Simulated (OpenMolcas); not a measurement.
# Multiconfigurational calculation, with input and output: V³⁺

System: V³⁺, among 6 point charges of −2.2 e at 1.89 Å, tetragonal octahedron (D4h), axial distortion 1.3, whose field is part of the energies.
Method: state-averaged CASSCF, active space 2 electrons in the shell 3d, basis ANO-RCC-VDZP, DKH2 scalar Hamiltonian, spin-orbit coupling by RASSI with atomic mean-field integrals (OpenMolcas).

## The input
```
&GATEWAY
Coord
1

V 0.0 0.0 0.0
Basis=ANO-RCC-VDZP
Group=XYZ
NoMove
AngMom=0.0 0.0 0.0
AMFI
XField
3 Angstrom 0
1.890000 0.000000 0.000000 -2.200000
0.000000 1.890000 0.000000 -2.200000
0.000000 0.000000 2.457000 -2.200000
&SEWARD
&RASSCF
FileOrb=start.orb
Symmetry=1
Spin=3
nActEl=2 0 0
Inactive=3 6
Ras2=5 0
CIRoot=10 10 1
SDav=10
CIMx=300
Iter=120 100
PrWF=0.3
OrbListing=Nothing
MaxOrb=0
SupSym
1
10 4 5 6 7 8 11 12 13 14 15
0
>>> COPY $Project.JobIph JOB001
&RASSCF
FileOrb=start.orb
Symmetry=1
Spin=1
nActEl=2 0 0
Inactive=3 6
Ras2=5 0
CIRoot=15 15 1
SDav=15
CIMx=300
Iter=120 100
PrWF=0.3
OrbListing=Nothing
MaxOrb=0
SupSym
1
10 4 5 6 7 8 11 12 13 14 15
0
>>> COPY $Project.JobIph JOB002
&RASSI
NrOfJobIphs=2 10 15
1 2 3 4 5 6 7 8 9 10
1 2 3 4 5 6 7 8 9 10 11 12 13 14 15
IphNames
JOB001
JOB002
EJob
SpinOrbit
DIPRint=1.0
SOCoupling=1000.0
Subsets=2
Property=9
'ANGMOM' 1 'ANGMOM' 2 'ANGMOM' 3 'MLTPL  1' 1 'MLTPL  1' 2 'MLTPL  1' 3
'AMFI' 1 'AMFI' 2 'AMFI' 3
SOProperty=3
'ANGMOM' 1 'ANGMOM' 2 'ANGMOM' 3
```

The file start.orb holds starting orbitals from an earlier step. A driver script formed the levels outside the program, from RASSI's spin-orbit matrix and the active-space energies, averaged over the components of each term or state.

Hardware: 1 CPU thread, shared host.

## Output (extracts)
```
--- SEWARD ---
Basis set label: V.ANO-RCC...5S4P2D1F.

      Electronic valence basis set:
      ------------------
      Associated Effective Charge  23.000000 au
      Associated Actual Charge     23.000000 au
      Nuclear Model: Point charge

      Shell  nPrim  nBasis  Cartesian Spherical Contaminant
         s      21       5        X
         p      15       4        X
         d      10       2                 X
         f       6       1                 X
                  Relativistic Douglas-Kroll-Hess integrals:
                    - DKH order of Hamiltonian: 2
                    - DKH order of Properties : 0
                  Atomic mean-field integrals
--- RASSCF ---
Wave function specifications:
      -----------------------------

      Number of closed shell electrons          18
      Number of electrons in active shells       2
      Max number of holes in RAS1 space          0
      Max nr of electrons in RAS3 space          0
      Number of inactive orbitals                9
      Number of active orbitals                  5
      Number of secondary orbitals              20
      Spin quantum number                      1.0
      State symmetry                             1
Orbital specifications:
      -----------------------

      Symmetry species                           1   2
                                                ag  au
      Frozen orbitals                            0   0
      Inactive orbitals                          3   6
      Active orbitals                            5   0
      RAS1 orbitals                              0   0
      RAS2 orbitals                              5   0
      RAS3 orbitals                              0   0
      Secondary orbitals                         7  13
      Deleted orbitals                           0   0
      Number of basis functions                 15  19
      Number of CSFs                            10
      Number of root(s) required                10
      Iter CI   SX   CI       RASSCF       Energy    max ROT     max BLB   max BLB  Level Ln srch  Step   QN
          iter iter root      energy       change     param      element    value   shift minimum  type update
 Nr of preliminary CI iterations:   1
        1   1    7    0  -956.43915780    0.00E+00  -3.09E-01*   5  11 2 -3.44E-01*  0.00   0.00    SX    NO
        2   1    6    0  -956.58422572   -1.45E-01*  1.09E-01*   6  12 2  1.50E-01*  0.09   0.00    SX    NO
        3   1    6    0  -956.59349597   -9.27E-03* -8.10E-02    5  11 2 -4.56E-02*  0.00   0.00    SX    NO
        4   1    6    0  -956.59568824   -2.19E-03*  5.21E-02    6  12 2  3.20E-02*  0.05   0.00    SX    NO
        5   1    6    0  -956.59654667   -8.58E-04* -1.98E-02    5  11 2 -1.94E-02*  0.00   0.61    QN   YES
        6   1    5    0  -956.59716600   -6.19E-04* -1.17E-03    5  11 2 -1.05E-03*  0.02   1.06    QN   YES
        7   1    4    0  -956.59716794   -1.94E-06* -2.44E-05    5  11 2 -1.32E-05   0.02   1.01    QN   YES
        8   1    3    0  -956.59716794   -3.22E-10  -4.12E-06    6  12 2  2.04E-06   0.02   0.92    QN   YES
      Convergence after  8 iterations
        9   1    3    0  -956.59716794   -1.33E-11  -4.12E-06    6  12 2  5.72E-07   0.02   0.92    QN   YES
      Natural orbitals and occupation numbers for root  1
      sym 1:   0.040317   0.959683  -0.000000   0.959683   0.040317
      Natural orbitals and occupation numbers for root  2
      sym 1:   0.231342   0.231342   0.768658   0.768658  -0.000000
      Natural orbitals and occupation numbers for root  3
      sym 1:   0.768658  -0.000000   0.231342   0.768658   0.231342
::    RASSCF root number  1 Total energy:   -956.65192994
::    RASSCF root number  2 Total energy:   -956.63759135
::    RASSCF root number  3 Total energy:   -956.63759135
::    RASSCF root number  4 Total energy:   -956.62032168
::    RASSCF root number  5 Total energy:   -956.61306409
::    RASSCF root number  6 Total energy:   -956.61306409
::    RASSCF root number  7 Total energy:   -956.58623934
::    RASSCF root number  8 Total energy:   -956.55479963
::    RASSCF root number  9 Total energy:   -956.55479963
::    RASSCF root number 10 Total energy:   -956.50227834
--- RASSCF ---
Wave function specifications:
      -----------------------------

      Number of closed shell electrons          18
      Number of electrons in active shells       2
      Max number of holes in RAS1 space          0
      Max nr of electrons in RAS3 space          0
      Number of inactive orbitals                9
      Number of active orbitals                  5
      Number of secondary orbitals              20
      Spin quantum number                      0.0
      State symmetry                             1
Orbital specifications:
      -----------------------

      Symmetry species                           1   2
                                                ag  au
      Frozen orbitals                            0   0
      Inactive orbitals                          3   6
      Active orbitals                            5   0
      RAS1 orbitals                              0   0
      RAS2 orbitals                              5   0
      RAS3 orbitals                              0   0
      Secondary orbitals                         7  13
      Deleted orbitals                           0   0
      Number of basis functions                 15  19
      Number of CSFs                            15
      Number of root(s) required                15
      Iter CI   SX   CI       RASSCF       Energy    max ROT     max BLB   max BLB  Level Ln srch  Step   QN
          iter iter root      energy       change     param      element    value   shift minimum  type update
 Nr of preliminary CI iterations:   1
        1   1    4    0  -956.52517136    0.00E+00   3.38E-02    4  11 1 -6.83E-03*  0.01   0.00    SX    NO
        2   1    6    0  -956.52565839   -4.87E-04*  2.10E-02    4  12 2 -1.35E-02*  0.00   0.00    SX    NO
        3   1    6    0  -956.52579094   -1.33E-04* -1.55E-02    4  12 2  8.52E-03*  0.00   0.00    SX    NO
        4   1    5    0  -956.52584795   -5.70E-05* -1.12E-02    4  12 2 -5.98E-03*  0.00   0.00    SX    NO
        5   1    5    0  -956.52587902   -3.11E-05* -4.52E-03    4  12 2  4.24E-03*  0.00   0.59    LS   YES
        6   1    4    0  -956.52590854   -2.95E-05* -8.02E-05    5  11 2  1.10E-04*  0.00   1.02    QN   YES
        7   1    3    0  -956.52590855   -9.42E-09   1.28E-05    6  10 2  4.12E-06   0.00   0.99    QN   YES
      Convergence after  7 iterations
        8   1    3    0  -956.52590855   -6.23E-11   1.28E-05    4  12 2 -1.18E-06   0.00   0.99    QN   YES
      Natural orbitals and occupation numbers for root  1
      sym 1:  -0.000000   0.877221   0.122779   0.877221   0.122779
      Natural orbitals and occupation numbers for root  2
      sym 1:  -0.000000   0.956162   0.043838   0.956162   0.043838
      Natural orbitals and occupation numbers for root  3
      sym 1:   0.836744   0.163256  -0.000000   0.836744   0.163256
::    RASSCF root number  1 Total energy:   -956.58808613
::    RASSCF root number  2 Total energy:   -956.58551261
::    RASSCF root number  3 Total energy:   -956.56939880
::    RASSCF root number  4 Total energy:   -956.56939880
::    RASSCF root number  5 Total energy:   -956.55764842
::    RASSCF root number  6 Total energy:   -956.55074778
::    RASSCF root number  7 Total energy:   -956.54821960
::    RASSCF root number  8 Total energy:   -956.54821960
::    RASSCF root number  9 Total energy:   -956.53790370
::    RASSCF root number 10 Total energy:   -956.51092659
::    RASSCF root number 11 Total energy:   -956.51092659
::    RASSCF root number 12 Total energy:   -956.50366947
::    RASSCF root number 13 Total energy:   -956.47446663
::    RASSCF root number 14 Total energy:   -956.47128380
::    RASSCF root number 15 Total energy:   -956.36221966
--- RASSI ---
SPIN-FREE ENERGIES:
  (Shifted by EMIN (a.u.) =       -956.6519299431)

 SF State       Relative EMIN(au)   Rel lowest level(eV)    D:o, cm**(-1)      L_eff

     1             0.0000000000        0.0000000000              0.0000         2.9
     2             0.0143385940        0.3901730186           3146.9576         3.0
     3             0.0143385940        0.3901730186           3146.9576         3.0
     4             0.0316082650        0.8601047062           6937.2123         3.0
     5             0.0388658524        1.0575937201           8530.0686         2.8
     6             0.0388658524        1.0575937201           8530.0686         2.8
    11             0.0638438152        1.7372787137          14012.0978         2.6
     7             0.0656906056        1.7875324412          14417.4214         3.0
    12             0.0664173347        1.8073077489          14576.9201         2.9
    13             0.0825311398        2.2457867221          18113.4915         2.6
    14             0.0825311398        2.2457867221          18113.4915         2.6
    15             0.0942815262        2.5655310258          20692.4032         3.0
     8             0.0971303146        2.6430505071          21317.6400         1.3
     9             0.0971303146        2.6430505071          21317.6400         1.3
    16             0.1011821668        2.7533070230          22206.9188         3.3
    17             0.1037103419        2.8221021718          22761.7891         3.8
    18             0.1037103419        2.8221021718          22761.7891         3.8
    19             0.1140262470        3.1028122483          25025.8685         3.6
    20             0.1410033517        3.8368966645          30946.6586         3.8
    21             0.1410033517        3.8368966645          30946.6586         3.8
    22             0.1482604722        4.0343729749          32539.4125         3.4
    10             0.1496516051        4.0722276275          32844.7309         1.2
    23             0.1774633089        4.8290226431          38948.6943         3.7
    24             0.1806461395        4.9156318748          39647.2449         4.0
    25             0.2897102863        7.8834184997          63584.0583         1.1
     Dipole printing threshold changed to   1.00000000E+00
Eigenvalues of complex Hamiltonian:
   -----------------------------------
  (Shifted by EMIN (a.u.) =       -956.6519299431)

 SO State       Relative EMIN(au)   Rel lowest level(eV)    D:o, cm**(-1)     J-value

     1            -0.0001736367        0.0000000000              0.0000         3.0
     2            -0.0000914557        0.0022362579             18.0366         2.9
     3            -0.0000914557        0.0022362579             18.0366         2.9
     4             0.0141970012        0.3910449780           3153.9905         2.8
     5             0.0142998992        0.3938449751           3176.5740         2.6
     6             0.0143292123        0.3946426252           3183.0074         3.0
     7             0.0143477286        0.3951464813           3187.0713         2.9
     8             0.0143477286        0.3951464813           3187.0713         2.9
     9             0.0144227747        0.3971885898           3203.5420         2.7
    10             0.0316086341        0.8648396455           6975.4022         2.6
    11             0.0316086341        0.8648396455           6975.4022         2.6
    12             0.0316891685        0.8670311001           6993.0774         2.8
    13             0.0377299790        1.0314099267           8318.8821         1.7
    14             0.0378942619        1.0358802921           8354.9380         1.8
    15             0.0388486717        1.0618511066           8564.4068         2.0
    16             0.0388486717        1.0618511066           8564.4068         2.0
    17             0.0398806091        1.0899315528           8790.8908         1.7
    18             0.0398822257        1.0899755443           8791.2456         1.8
    19             0.0638956967        1.7434153792          14061.5933         1.9
    20             0.0657169199        1.7929733848          14461.3056         2.6
    21             0.0657169199        1.7929733848          14461.3056         2.6
    22             0.0657615542        1.7941879477          14471.1017         2.7
    23             0.0664107918        1.8118546022          14613.5929         2.2
    24             0.0825122242        2.2499968994          18147.4489         2.4
    25             0.0825122242        2.2499968994          18147.4489         2.4
    26             0.0940115139        2.5629085111          20671.2512         2.8
    27             0.0967181097        2.6365587346          21265.2803         1.2
    28             0.0969488177        2.6428366191          21315.9149         1.5
    29             0.0971279760        2.6477117669          21355.2356         1.5
    30             0.0971279760        2.6477117669          21355.2356         1.5
    31             0.0975431560        2.6590093884          21446.3571         1.3
    32             0.0975684803        2.6596984981          21451.9151         1.2
    33             0.1012091975        2.7587674593          22250.9602         3.2
    34             0.1037736232        2.8285490387          22813.7866         3.5
    35             0.1037736232        2.8285490387          22813.7866         3.5
    36             0.1140747303        3.1088564420          25074.6182         3.1
    37             0.1410058702        3.8416900914          30985.3202         2.8
    38             0.1410058702        3.8416900914          30985.3202         2.8
    39             0.1482906935        4.0399202331          32584.1541         2.8
    40             0.1496650408        4.0773181274          32885.7885         1.7
    41             0.1496798777        4.0777218619          32889.0448         1.5
Weights of the five most important spin-orbit-free states for each spin-orbit state.

 SO State  Total energy (au)           Spin-free states, spin, and weights
 -------------------------------------------------------------------------------------------------------
    1        -0.000174       1 1.0  0.9891    2 1.0  0.0052    3 1.0  0.0052    5 1.0  0.0002    6 1.0  0.0002
    2        -0.000091       1 1.0  0.9946    2 1.0  0.0037    3 1.0  0.0014    5 1.0  0.0001   13 0.0  0.0001
    3        -0.000091       1 1.0  0.9946    3 1.0  0.0037    2 1.0  0.0014    6 1.0  0.0001   14 0.0  0.0001
    4         0.014197       3 1.0  0.4996    2 1.0  0.4996    5 1.0  0.0004    6 1.0  0.0004   24 0.0  0.0000
    5         0.014300       2 1.0  0.4962    3 1.0  0.4962    4 1.0  0.0059   12 0.0  0.0006    6 1.0  0.0005
    6         0.014329       3 1.0  0.4943    2 1.0  0.4943    1 1.0  0.0105    5 1.0  0.0004    6 1.0  0.0004
    7         0.014348       3 1.0  0.9917    1 1.0  0.0051    4 1.0  0.0030    7 1.0  0.0001   18 0.0  0.0000
    8         0.014348       2 1.0  0.9917    1 1.0  0.0051    4 1.0  0.0030    7 1.0  0.0001   17 0.0  0.0000
    9         0.014423       3 1.0  0.4994    2 1.0  0.4994    5 1.0  0.0005    6 1.0  0.0005    7 1.0  0.0001
   10         0.031609       4 1.0  0.9951    3 1.0  0.0015    2 1.0  0.0015    7 1.0  0.0008    6 1.0  0.0004
   11         0.031609       4 1.0  0.9951    2 1.0  0.0015    3 1.0  0.0015    7 1.0  0.0008    5 1.0  0.0004
   12         0.031689       4 1.0  0.9920    3 1.0  0.0031    2 1.0  0.0031    6 1.0  0.0009    5 1.0  0.0009
```

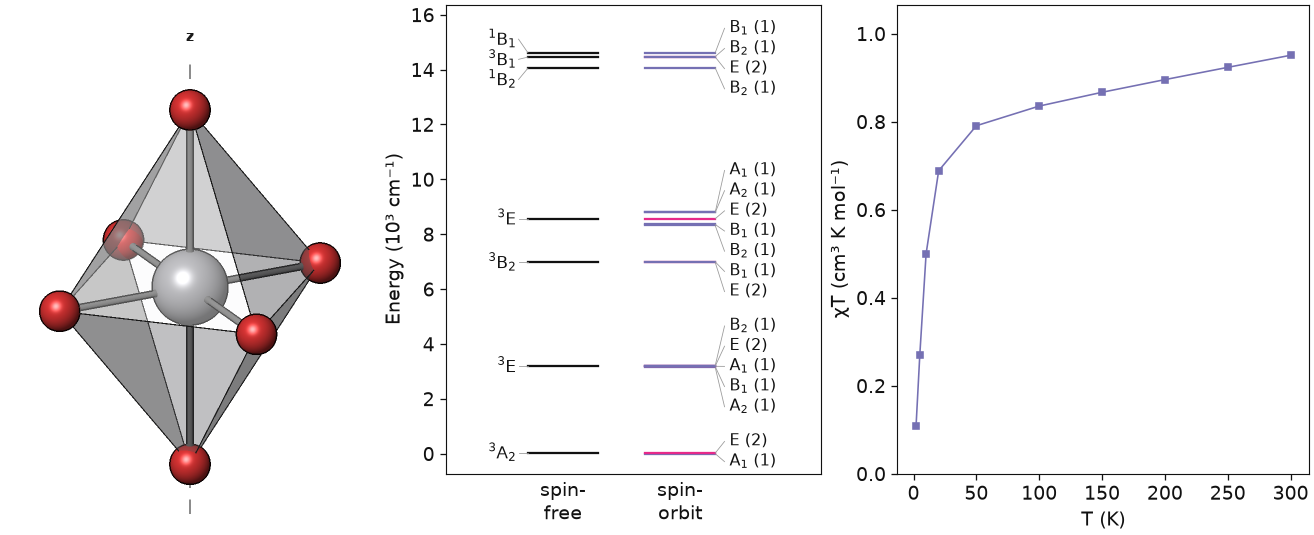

*V³⁺ (3d²) among 6 point charges of −2.2 e at 1.89 Å, arranged as: tetragonal octahedron (D4h), axial distortion 1.3, with its levels and susceptibility. Labels give the representation in O, Td, D4 or D3 as the site allows (double group for half-integer spin) where it could be assigned and, in brackets, the degeneracy; spin-free states, where drawn, share the zero of the spin-orbit levels. Powder susceptibility by Van Vleck's formula.*

The ground level is A₁, non-degenerate, 100 % from states of spin multiplicity 3. The next level lies at 18 cm⁻¹ (E). The lowest spin-free state is ³A₂, from the free-ion F term; of the same spin there follow at 3,150 cm⁻¹ (³E), 6,940 cm⁻¹ (³B₂) and 8,530 cm⁻¹ (³E) above it. χT is 0.108 cm³ K mol⁻¹ at 2 K and 0.951 at 300 K, an effective moment of 2.76 μB.

## Results in brief

```tsv
quantity	value
outcome	converged
energy of the lowest spin-free term	−956.65193 hartree
energy of the lowest spin-orbit level	−956.65210 hartree
largest spread among components of a term	0.0 cm⁻¹
wall time	5.7 s
```

## Remarks

Without dynamic correlation the splittings between terms come out too large, often by 20 to 50 %. To bear in mind: point charges lack covalency, field too small at true ligand charges.
